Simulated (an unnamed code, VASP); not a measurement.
# Cross-check of Hf3Pt7 between VASP and the unnamed code, part 2 of 2

One calculation is typed for both programs; each brings its own data sets and cutoff. How far apart do they land?

VASP 6.6.1 and the unnamed code.

So far: The structure; the unnamed code: single point, PBE; VASP: single point, PBE.

## 3. VASP: single point, PBE (continued)

Level of this step: PBE; plane waves and PAW (Hf, Pt) (VASP).

Numbers of over 12 decimals in the logs are rounded to 6 here.

OUTCAR, selected parts (step 3):

```text
ion  position               nearest neighbor table
   1  0.000  0.000  0.326-   5 2.83   6 2.83   6 2.83   5 2.83   4 2.83   4 2.83   4 2.83   4 2.83

  LATTYP: Found a simple tetragonal cell.
 ALAT       =     4.0024500600
 C/A-ratio  =     5.7477044748

 Subroutine GETGRP returns: Found  8 space group operations
 (whereof  8 operations were pure point group operations)

The static configuration has the point symmetry C_4v.

 Found      6 irreducible k-points:

   k-points           NKPTS =      6   k-points in BZ     NKDIM =      6   number of bands    NBANDS=     66

   dimension x,y,z NGX =    18 NGY =   18 NGZ =   98
   dimension x,y,z NGXF=    36 NGYF=   36 NGZF=  196

   ENCUT  =  300.0 eV  22.05 Ry    4.70 a.u.   5.65  5.65 32.49*2*pi/ulx,y,z

   NELECT =      82.0000    total number of electrons

 k-points in reciprocal lattice and weights: Automatic mesh
   0.00000000  0.00000000  0.00000000       0.040
   0.20000000  0.00000000  0.00000000       0.160
   0.40000000  0.00000000  0.00000000       0.160
   0.20000000  0.20000000  0.00000000       0.160
   0.40000000  0.20000000  0.00000000       0.320
   0.40000000  0.40000000  0.00000000       0.160

 dipolmoment           0.000000      0.000000     -0.007865 electrons x Angstroem

 average (electrostatic) potential at core
       1 -40.7015       2 -40.3751       3 -40.7081       4 -72.0125       5 -72.6478
       6 -72.6478       7 -72.6353       8 -72.6477       9 -72.6477      10 -72.0477

 E-fermi :   2.0117

 k-point     1 :       0.0000    0.0000    0.0000
  band No.  band energies     occupation
    ...
     36       1.2018      2.00000
     37       1.2018      2.00000
     38       1.7035      2.00012
     39       1.7049      2.00013
     40       1.7310      2.00053
     41       2.7715     -0.00000
     42       2.7715     -0.00000
     43       2.9400     -0.00000
     44       3.4122     -0.00000
     45       3.4630     -0.00000
    ...

 k-point     2 :       0.2000    0.0000    0.0000
  band No.  band energies     occupation
    ...
     36       0.6365      2.00000
     37       0.7750      2.00000
     38       0.8521      2.00000
     39       1.2212      2.00000
     40       1.3367      2.00000
     41       2.3587     -0.00001
     42       2.5523     -0.00000
     43       3.0022     -0.00000
     44       3.1465     -0.00000
     45       3.3974     -0.00000
    ...

 k-point     3 :       0.4000    0.0000    0.0000
  band No.  band energies     occupation
    ...
     38       0.2983      2.00000
     39       0.3491      2.00000
     40       1.0679      2.00000
     41       1.2887      2.00000
     42       1.3403      2.00000
     43       2.6773     -0.00000
     44       2.7662     -0.00000
     45       2.9672     -0.00000
     46       3.1173     -0.00000
     47       3.1247     -0.00000
    ...

  Total       -7.2277536     -7.2277536     -0.8064265      0.0000000      0.0000000      0.0000000
  in kB      -31.4225717    -31.4225717     -3.5059294      0.0000000      0.0000000      0.0000000
  external PRESSURE =     -22.1170242 kB  Pullay stress =       0.0000000 kB

  energy-cutoff  :      300.00
  volume of cell :      368.53
      direct lattice vectors                 reciprocal lattice vectors
     4.002450060  0.000000000  0.000000000     0.249846965  0.000000000  0.000000000
     0.000000000  4.002450060  0.000000000     0.000000000  0.249846965  0.000000000
     0.000000000  0.000000000 23.004900120     0.000000000  0.000000000  0.043469000

 POSITION                                       TOTAL-FORCE (eV/Angst)
 -----------------------------------------------------------------------------------
      0.00000      0.00000      7.50000         0.000000      0.000000     -0.149707
      0.00000      0.00000     11.53206         0.000000      0.000000      0.003190
      0.00000      0.00000     15.57675         0.000000      0.000000      0.006612
      2.00123      2.00123      7.50000         0.000000      0.000000      0.291029
      2.00123      0.00000      9.50123         0.000000      0.000000     -0.080953
      0.00000      2.00123      9.50123        -0.000000     -0.000000     -0.080953
      2.00123      2.00123     11.52886         0.000000      0.000000      0.022780
      2.00123      0.00000     13.56229         0.000000      0.000000     -0.012569
      0.00000      2.00123     13.56229        -0.000000     -0.000000     -0.012569
      2.00123      2.00123     15.52762         0.000000      0.000000      0.013139
 -----------------------------------------------------------------------------------
    total drift:                                0.000000      0.000000     -0.000956

  FREE ENERGIE OF THE ION-ELECTRON SYSTEM (eV)
  ---------------------------------------------------
  free  energy   TOTEN  =       -79.8043265131 eV

  energy  without entropy=      -79.8038529571  energy(sigma->0) =      -79.80416866

 vacuum level on the upper side and lower side of the slab         6.519         6.610

 total charge
# of ion       s       p       d       tot
------------------------------------------
    1        0.572   0.462   1.811   2.845
    2        0.580   0.618   1.981   3.178
    3        0.570   0.459   1.806   2.834
    4        0.748   0.446   8.075   9.269
    5        0.684   0.609   8.076   9.368
    6        0.684   0.609   8.076   9.368
    7        0.681   0.601   8.088   9.370
    8        0.684   0.612   8.076   9.372
    9        0.684   0.612   8.076   9.372
   10        0.749   0.465   8.072   9.285
--------------------------------------------------
tot          6.634   5.493  62.136  74.263

[... 3 further parts left out ...]
```

## 4. Differences

Known differences besides the PAW data sets themselves: the data sets hold 204 valence electrons in the unnamed code (default PAW (the set named soft_2) files) and 82 in VASP; the cutoff is 420 eV in the unnamed code and 300 eV in VASP (PREC = Normal); VASP leaves aspherical gradient terms in its spheres out (LASPH is not set), the unnamed code keeps them. Total energies have different zeros and are not compared.

Compared:

| quantity | unnamed code | VASP | difference |
| --- | --- | --- | --- |
| work function, lower of the two faces (eV) | 4.51 | 4.51 | 0.00 |
| work function, higher of the two faces (eV) | 4.60 | 4.60 | 0.00 |

Forces (eV/Å; atoms numbered as in POSCAR):

| atom | unnamed code x, y, z | VASP x, y, z |
| --- | --- | --- |
| Hf1 | 0.000, 0.000, -0.407 | 0.000, 0.000, -0.150 |
| Hf2 | 0.000, 0.000, 0.003 | 0.000, 0.000, 0.003 |
| Hf3 | 0.000, 0.000, 0.264 | 0.000, 0.000, 0.007 |
| Pt4 | 0.000, 0.000, 0.271 | 0.000, 0.000, 0.291 |
| Pt5 | 0.000, 0.000, -0.046 | 0.000, 0.000, -0.081 |
| Pt6 | 0.000, 0.000, -0.046 | 0.000, 0.000, -0.081 |
| Pt7 | 0.000, 0.000, 0.024 | 0.000, 0.000, 0.023 |
| Pt8 | 0.000, 0.000, -0.046 | 0.000, 0.000, -0.013 |
| Pt9 | 0.000, 0.000, -0.046 | 0.000, 0.000, -0.013 |
| Pt10 | 0.000, 0.000, 0.030 | 0.000, 0.000, 0.013 |

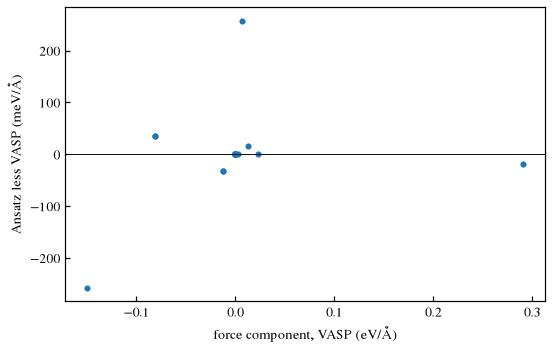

Difference of the force components against their size.

The forces differ by 68 meV/Å r.m.s., which is 106.6 % of the r.m.s. force of 0.06 eV/Å (both taken over all components).

## 5. Looking for the cause

The difference is large enough to ask for its cause, so further runs change the set-up of one program at a time, as the table lists.

| run | r.m.s. force difference (meV/Å) |
| --- | --- |
| as above | 68 |
| unnamed code's larger PAW set (cutoff 900 eV) | 69 |

The further unnamed-code run took 49 s on 4 threads of Arm Neoverse N1, shared host.

## 6. Summary of results

- r.m.s. force difference (single point, PBE): 68 meV/Å

The r.m.s. force difference is 68 meV/Å (single point, PBE), beyond the 12 meV/Å picked in this series as the mark of a large difference. For single point, PBE: no further run halves the r.m.s. force difference; only the unnamed code's side was varied. 1 further run on this material is not shown. Differences of this kind measure data sets and numerical settings, not the functional's error against experiment.

[Lines on the potential files, build, host, timing and source positions are cut from VASP's logs without a mark.]

[Logs are printed without paths, hosts, clocks, repeated set-up lines and the standing remarks that a program may print on its own settings, such as how far it seeks lower states.]

[Hosts, paths, dates, database ids (printed as entryN), source tags and the programs' standing remarks are cut or masked in the printed files.]
